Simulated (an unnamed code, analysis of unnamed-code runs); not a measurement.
# V_S in MgS (Fm-3m), charge +1, part 2 of 2

How does the lattice of MgS (Fm-3m) respond to V_S at charge +1, and which states lie at the filling edge? The model is a cell of 64 host atoms with 1 S taken out.

unnamed code; plane-wave PAW DFT, PBEsol; relaxation and single points of a defect supercell at fixed charge in a uniform background.

So far: The starting structure; Geometry, PBEsol.

**3. Single point**

Level of this step: plane-wave PAW DFT, PBEsol; single point of a charged defect supercell on the structure relaxed with PBEsol (unnamed code).

Defect states can disperse in a cell of this size, so the energy is taken again at a 2×2×2 shifted mesh, on the relaxed structure. This run also reports how far each state near the gap is spread, and the spin density at the nuclei.

The sampling is now a 2×2×2 shifted mesh.

The input, qp1_M1.point/input.yaml:

```yaml
crystal:
  checkpoint: "../qp1_M1.relax_smeared.run"
  host: checkpoint
total_charge: 1
basis:
  ecutwfc: 420
  xc_grid: 2
hamiltonian:
  xc: pbesol
kpoints:
  mp_grid: { grid: [2, 2, 2], shift: [0.5, 0.5, 0.5] }
magnetization:
  spin_polarized: true
  initial_magnetization: 1
  spin_locking: { lock_magnetization: hard }
scf:
  occupations: { method: fermi_dirac, width: 0.01 }
  max_iter: 80
output:
  forces: true
  eigenvalues: true
  charged_corrections:
    epsilon: 5.53
    static_epsilon: 14.81
    defect_position: [0.25, 0.5, 0.5]
  eigenstates: { localisation: true }
  populations: true
  efg: {}
  band_densities: [{ bands: [v1, v1] }, { bands: [c1, c1] }]
  write_density: true
  write_potential: true
  volumetric_format: npy
  elf: true
checkpoint:
  read: "../qp1_M1.relax_smeared.run"
  write: "../qp1_M1.point.run"
  compress: false
  write_wavefunctions: false
  write_every: 100000
```

Command:

```bash
dft run input.yaml --threads 4 --pin off --max-ram 7536MiB --backend cpu --events-out ev --progress --plain --runs-dir out
```

Numbers of over 12 decimals in the logs are rounded to 6 here.

Log:

```text
[...]
Warning: at least one further symmetry operation maps every atom of the structure, as the run holds it, onto an atom to within 2.58e-5 (fractional), and is not used: no operation is sought that the atoms, as the run holds them, miss by more than 2.00e-5, [...]
crystal.checkpoint: the structure is that of <dir>, a `relax` run, at its step 5: its result, under pbesol at a charge of 1 e; 63 atoms read, 0 with a starting moment; crystal.structure_sha256 for this input is
[...]
Crystal: 63 atoms, lattice volume = 1113.160 Å³
Basis set: ecut = 420 eV, 21823 PW (Γ), exchange–correlation on 144×144×144 points (8 copies of the dense FFT grid, shifted against one another)
Bands: 316, of which v1, the nominal top of the filled ones, is band 253 counted from 1 (252 counted from 0)
Symmetry: 1 space group operations
[...]
k-points: 4 of 8 (time reversal used)
[...]
Starting moments: Σ|m| = 1 μB on 63 of 63 sites; this step starts from the density that it was given
[...]
SCF iter   8: F=-88716.411651 eV  HF=-88716.411651 eV  |F-HF|=4.37e-11  |Δ(HF+E_count)|=  3.93e-10  Δρ=4.18e-8 (↑4.12e-8 ↓4.18e-8)  dr2=1.21e-10  dr2_m=6.32e-13  M=1.000 μB ∫|m|=1.033 μB  ethr=1.00e-12  ⟨swp⟩=4.0  Hψ=10348  notcnv=0
SCF 1 converged in 8 iterations: F = -88716.411651 eV  dr2 = 1.21e-10
[...]
SCF converged after 8 iterations
Stability checked in part: among states of this total moment the steps that led to this state did not find it unstable. No probe was made; neither looks for a lower state of another moment (fixed_total_moment; see scf.lower_state_search)
an eigenvalue changed by more than its tolerance at an iteration that met the thresholds in force, so the SCF went on 1 time: the last check was not made
the last check of whether an eigenvalue changes by more than its tolerance under the output density was not made (no_room)
Magnetization: 1.0000 μB (253.0000 up, 252.0000 down)
Absolute magnetization: 1.0328 μB (∫|ρ↑−ρ↓|, with the PAW one-centre terms)
[...]
Per-site moments (μB) at R_I (Å): [(1.530835239478017e-5, 1.066872), (0.00148725, 1.067069), (0.00177619, 1.065855), [... 60 left out ...]
Free energy (F): -88716.411651 eV
[...]
Internal energy: -88716.411651 eV  (E = F + TS)
E sigma→0 (E₀):  -88716.411651 eV
Fermi energy:    8.263518 (↑ 8.733083, ↓ 7.429456) eV
[...]
--- Forces (eV/Å), atoms counted from 1 ---
  atom   1  Mg     0.00091874     0.00014143     0.00000498
  atom   2  Mg     0.00898763     0.00883854     0.00904427
  [... 9 atoms left out ...]
  atom  12  Mg     0.00008762     0.06793759     0.00029078
  [... 6 atoms left out ...]
  atom  19  Mg     0.00014658    -0.00013689     0.06776317
  [... 4 atoms left out ...]
  atom  24  S      0.00004415     0.02260127    -0.02263260
  atom  25  Mg     0.06787759     0.00016032     0.00008677
  [... 1 atom left out ...]
  atom  27  Mg     0.00007566     0.00021292    -0.06828782
  atom  28  Mg     0.00016130    -0.06791320     0.00005657
  atom  29  S     -0.02243027    -0.00005368     0.02260074
  atom  30  S     -0.02254830     0.02218661    -0.00001995
  atom  31  S     -0.00016020     0.02289103     0.02262454
  [... 24 atoms left out ...]
  atom  56  Mg    -0.06806005     0.00023078     0.00013759
  [... 7 atoms left out ...]
  max |Σ_I F_I| component: 3.92e-5 eV/Å
--- PAW observables at the nuclei: V_zz in 10²¹ V/m², potentials from the cell's mean, atoms counted from 1 ---
  [... 22 lines on atoms farther from the defect left out ...]
  atom  12  Mg V_zz =    +0.931970   η = 0.0021   by run symmetry: allowed
            electrostatic potential = -1100.691215 V   contact ρ = 7762.468390 e/Å³   contact ρ_s (e/Å³): all electrons +0.206154, valence +0.204274
  [... 12 lines on atoms farther from the defect left out ...]
  atom  19  Mg V_zz =    +0.931983   η = 0.0004   by run symmetry: allowed
[...]
atom  24  S  V_zz =    +1.411756   η = 0.4318   by run symmetry: allowed
[...]
atom  25  Mg V_zz =    +0.931999   η = 0.0009   by run symmetry: allowed
[...]
atom  27  Mg V_zz =    +0.931972   η = 0.0011   by run symmetry: allowed
[...]
atom  28  Mg V_zz =    +0.932163   η = 0.0001   by run symmetry: allowed
[...]
atom  29  S  V_zz =    +1.411419   η = 0.4321   by run symmetry: allowed
[...]
atom  30  S  V_zz =    +1.411672   η = 0.4317   by run symmetry: allowed
[...]
atom  31  S  V_zz =    +1.411267   η = 0.4329   by run symmetry: allowed
[...]
atom  56  Mg V_zz =    +0.932101   η = 0.0009   by run symmetry: allowed
[...]
--- Charged-cell corrections in eV (Makov–Payne, q = +1.000 e, ε = 5.530 of the electrons, 14.810 with the ions) ---
[...]
E_corr1          = +0.356437  (monopole, q²α_M/2εL)
  F Makov-Payne    = n/a  (the rows are of the electrons' constant alone; dft place-levels tells what screens the charge)
[...]
--- Band table (eV; the first three rows and the last of 8) ---
[...]
[... further k-points left out ...]
--- Löwdin populations: 63 sites ---
  site symbol       q [e]    m [muB]
     0     Mg      8.5584     0.0003
     1     Mg      8.5612     0.0032
  [... 9 atoms left out ...]
    11     Mg      8.6158     0.0649
  [... 6 atoms left out ...]
    18     Mg      8.6158     0.0650
  [... 4 atoms left out ...]
    23      S      7.2730     0.0120
    24     Mg      8.6158     0.0650
  [... 1 atom left out ...]
    26     Mg      8.6158     0.0649
    27     Mg      8.6158     0.0649
    28      S      7.2730     0.0120
    29      S      7.2730     0.0120
    30      S      7.2730     0.0120
  [... 24 atoms left out ...]
    55     Mg      8.6158     0.0649
  [... 7 atoms left out ...]
  spilling = 0.010227 (of n_electrons = 505.000000)
--- Band densities, each state counted as filled ---
  window                                       electrons  max residual (eV)  cut levels
  bands: [v1, v1]                    1.000000 + 1.000000             2.1e-5           0
  bands: [c1, c1]                    1.000000 + 1.000000             3.0e-5           8
```

Elapsed: 1.8 min, on 4 threads of Intel Xeon 6975P-C (Granite Rapids), shared host; peak memory 6.4 GiB; 6.9 min of CPU time.

Reading the cycles: dr2 is the Hartree energy of the density residual (eV), the measure of convergence; HF is the Harris–Foulkes estimate of the energy, which meets the free energy F at convergence.

Under PBEsol at a 2×2×2 shifted mesh the largest force component on this structure is 0.07 eV/Å.

States next to the filling edge at the first k-point, on the run's own zero (eigenstates.tsv). The participation number counts the atoms that a state is spread over, of 63; bands count from 0.

```tsv
spin	band	energy (eV)	occupation	participation	largest share on	share
down	246	5.751	1.00	34.9	S39	0.05
down	247	5.911	1.00	28.5	S38	0.09
down	248	5.911	1.00	28.5	S38	0.09
down	249	5.967	1.00	34.0	S16	0.04
down	250	6.151	1.00	37.0	S46	0.04
down	251	6.151	1.00	37.0	S54	0.04
down	252	8.701	0.00	17.6	Mg12	0.09
down	253	9.673	0.00	37.0	Mg1	0.05
down	254	9.673	0.00	37.0	Mg34	0.04
down	255	9.777	0.00	35.1	Mg2	0.06
down	256	10.229	0.00	35.8	Mg12	0.05
up	247	5.905	1.00	28.2	S38	0.10
up	248	5.905	1.00	28.2	S38	0.10
up	249	5.962	1.00	34.1	S16	0.04
up	250	6.146	1.00	36.9	S46	0.04
up	251	6.146	1.00	36.9	S54	0.04
up	252	7.826	1.00	15.2	Mg12	0.10
up	253	9.647	0.00	36.8	Mg1	0.05
up	254	9.647	0.00	36.8	Mg34	0.05
up	255	9.686	0.00	40.1	Mg2	0.05
up	256	9.999	0.00	36.3	Mg12	0.05
up	257	10.335	0.00	20.7	Mg25	0.12
```

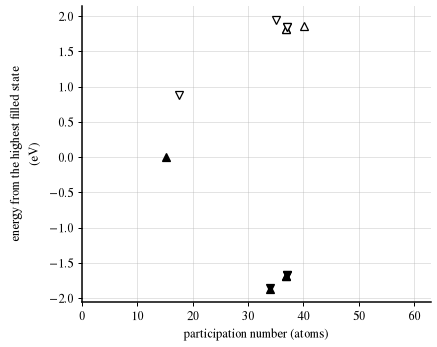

States next to the filling edge at the first k-point: energy against spread. Filled marks are occupied, open marks empty; triangles up and down are the spins.

Under PBEsol at the first k-point of a 2×2×2 shifted mesh, the highest filled state is spin up, spread over 15 of 63 atoms, and the lowest empty one, 0.87 eV above it, is spin down, spread over 18 of 63 atoms.

Löwdin populations of the atoms near the centre, and their excess over far atoms of the same element, which can also hold differences between inequivalent host sites (the log counts sites from 0):

```tsv
atom	distance from the centre (Å)	electrons	excess
Mg28	2.67	8.616	0.057
Mg25	2.68	8.616	0.057
Mg27	2.68	8.616	0.057
Mg19	2.68	8.616	0.057
Mg56	2.69	8.616	0.057
Mg12	2.69	8.616	0.057
S30	3.61	7.273	-0.003
S31	3.61	7.273	-0.003
```

The atoms' spheres hold 0.24 of the 1 μB, none over 0.02 μB.

Contact couplings A = (2/3) μ0 ge μB gN μN ρs / (2S h), for each element's most abundant magnetic isotope:

```tsv
atom	isotope	distance from the centre (Å)	contact spin density (e/Å³)	A (MHz)
Mg19	25Mg	2.68	0.206	-8.4
Mg25	25Mg	2.68	0.206	-8.4
Mg12	25Mg	2.69	0.206	-8.4
Mg28	25Mg	2.67	0.206	-8.4
Mg56	25Mg	2.69	0.206	-8.4
Mg27	25Mg	2.68	0.206	-8.4
S7	33S	7.32	0.115	5.8
S46	33S	7.32	0.115	5.8
S54	33S	7.32	0.115	5.8
S8	33S	3.62	0.0896	4.6
```

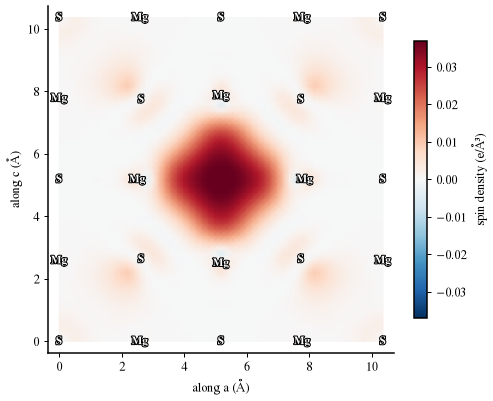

Spin density in the ac plane at fractional y = 0.500, through the centre, with atoms of Mg and S within 0.45 Å of it.

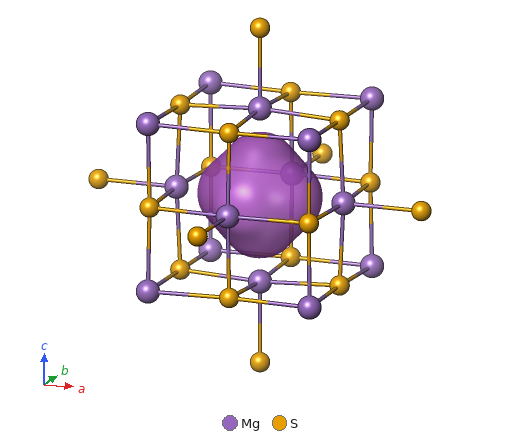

Surface of spin density = 0.013 e/Å³, which holds about 50 % of the integral of its size. Atoms within 5.5 Å of the centre are drawn.

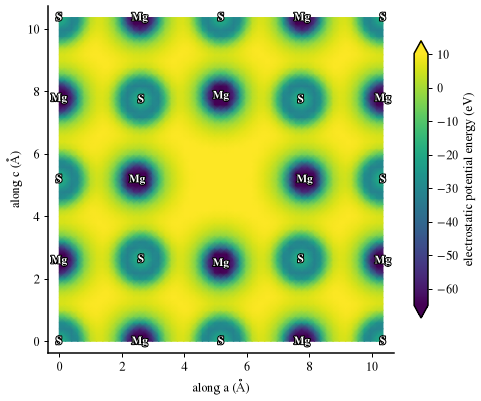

Electrostatic potential energy in the ac plane at fractional y = 0.500, through the centre, with atoms of Mg and S within 0.45 Å of it. With pseudopotentials it is smooth inside the atoms' cores, unlike the true potential.

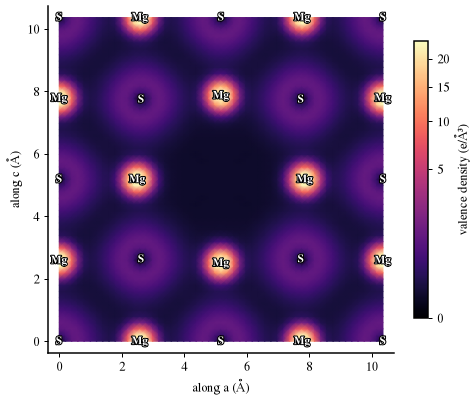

Valence density in the ac plane at fractional y = 0.500, through the centre, with atoms of Mg and S within 0.45 Å of it. It is the smooth field of the valence electrons, not physical close to the nuclei. The colour scale is stretched toward low values.

**4. Summary of results**

* charge: +1
* total moment: 1.00 μB, locked in the input
* energy gained in the first finished relaxation of this state as set up: 0.71 eV, from the randomly displaced start
* largest displacement from the ideal sites: 0.09 Å
* atoms nearest to the centre: Mg 2.67, Mg 2.68, Mg 2.68, Mg 2.68, Mg 2.69, Mg 2.69 Å
* highest filled state at the first k-point: spin up, spread over 15 of 63 atoms
* lowest empty state at the first k-point: 0.87 eV above it, spin down, spread over 18 of 63 atoms
* largest contact hyperfine coupling: -8.4 MHz (25Mg, Mg19)

At charge +1 the cell relaxes by 0.71 eV from its start (a figure that depends in part on that start) in its first finished relaxation; after the last one (PBEsol) atoms stand up to 0.09 Å from the ideal sites; at the first k-point the highest filled state is spread over 15 of 63 atoms and the lowest empty one lies 0.87 eV above it. place-levels (PBEsol) holds charge +1 at 1 μB. The energy fell by 0.705 eV from the randomly displaced start; against the sites as typed, Mg27 ends farthest off, by 0.09 Å, once the mean shift is taken out. Against a neutral run at the same places, place-levels reads the difference in charge as narrow (1.44 Å where it is widest against the cell, wide from 1.80 Å); the carrier so read can be that of either run. Limits: PBEsol makes the gap too small and tends to spread out bound carriers.

[Logs are printed without paths, hosts, clocks, repeated set-up lines and the standing remarks that a program may print on its own settings, such as how far it seeks lower states.]

[Hosts, paths, dates, database ids (printed as entryN), source tags and the programs' standing remarks are cut or masked in the printed files.]

[A defect's name tells the site on which it was built; relaxed atoms can leave that site.]

[For some hosts the program warned that the k-mesh of the response run may be too coarse for force constants and the static dielectric constant; such warnings are not shown here.]
